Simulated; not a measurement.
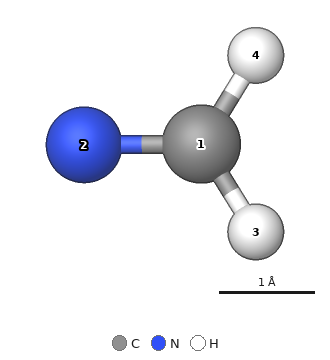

Figure 1. The input geometry (ball-and-stick view, seen on its broad side; atoms are numbered from 1 in the order of the input). Bond lengths as drawn: C–H 1.10 Å and C–N 1.24 Å.

## CH$_{2}$N: single-point calculation

The run: single-point calculation of CH$_{2}$N, multiplicity 2. Method and program: UKS wB97M-V/def2-TZVPP.

The geometry is a minimum found at another level. The geometry comes from this level: PBE0-D4/def2-TZVP.

## Input file
```yaml
crystal:
  periodic: [false, false, false]
  atoms:
    - {symbol: C, position_ang: [-0.013603, -0.011006, -0.014474]}
    - {symbol: N, position_ang: [0.727344, 0.588371, 0.773762]}
    - {symbol: H, position_ang: [-0.870960, 0.487797, -0.486825]}
    - {symbol: H, position_ang: [0.157229, -1.065162, -0.272463]}
basis:
  gaussian: {orbitals: def2-TZVPP}
magnetization: {spin_polarized: true, initial_magnetization: 1}
hamiltonian: {xc: {name: wB97M-V}}
```

Run on 2 threads of Arm Neoverse V2, 23 GiB of memory available, shared host.

Run as:
```bash
dft run in.yaml --threads 2 --pin off --events-out ev --progress --plain --max-ram 4352MiB
```

## The program's output
```
Functional definition: wB97M-V
  name "wB97M-V"
  cite "Mardirossian & Head-Gordon, J. Chem. Phys. 144, 214110 (2016) doi:10.1063/1.4952647"
  cite "Becke, J. Chem. Phys. 107, 8554 (1997) doi:10.1063/1.475007"
  cite "Vydrov & Van Voorhis, J. Chem. Phys. 133, 244103 (2010) doi:10.1063/1.3521275"
  # Of w^i u^j: cxij and so on, Table III.
  parameter omega = 0.3/bohr
  parameter cx = 0.15
  parameter cx01 = 1.007
  parameter cx10 = 0.259
  parameter css00 = 0.443
  parameter css04 = -1.437
  parameter css10 = -4.535
  parameter css20 = -3.390
  parameter css43 = 4.278
  parameter cos00 = 1.000
  parameter cos10 = 1.358
  parameter cos20 = 2.924
  parameter cos21 = -8.812
  parameter cos60 = -1.390
  parameter cos61 = 9.142
  parameter b = 6.0
  parameter c = 0.01
  gx(w, u) = 1 - cx + cx01*u + cx10*w
  gss(w, u) = css00 + css04*u^4 + css10*w + css20*w^2 + css43*w^4*u^3
  gos(w, u) = cos00 + cos10*w + (cos20 + cos21*u)*w^2 + (cos60 + cos61*u)*w^6
  exchange = spin_sum(e_x_unif_sr(omega)*gx(b97_w, b97_u_x)) + cx*exact_x_sr(omega) + exact_x_lr(omega)
  correlation = spin_sum(e_c_pw_mod_same_spin*gss(b97_w, b97_u_same))
      + integral(e_c_pw_mod_opposite_spin*gos(b97_w_opposite, b97_u_opposite)) + vv10(b, c)
453 factors; their error is unknown
111 factors; integrals over basis functions are off by at most 2.5e-5 eV
mean field evaluation 1: about -2555.3065 eV, gradient 2.0e1 eV
mean field evaluation 2: about -2555.8816 eV, gradient 1.8e1 eV
mean field evaluation 4: about -2557.2631 eV, gradient 1.2e0 eV
mean field evaluation 8: about -2557.2837 eV, gradient 6.3e-2 eV
mean field evaluation 16: about -2557.2816 eV, gradient 3.2e-4 eV
mean field -2557.28159950 eV, -93.9783653937 hartree, gradient 8.8e-5 eV, S^2 0.761356; 0 other end points of the search recorded, 0 dependent functions left out
reference -2557.28162955 eV, -93.9783664982 hartree; 8, 7 occupied and 82, 83 virtual orbitals, 453 factors
Total energy: -2557.28162955 eV, -93.9783664982 hartree
```

## Summary

- outcome: converged
- total energy: −2557.2816 eV
- ⟨S²⟩: 0.761
- SCF solution under orbital rotations: stable
- wall time: 2.4 s (CPU time 4.5 s)
- peak memory: 0.18 GiB
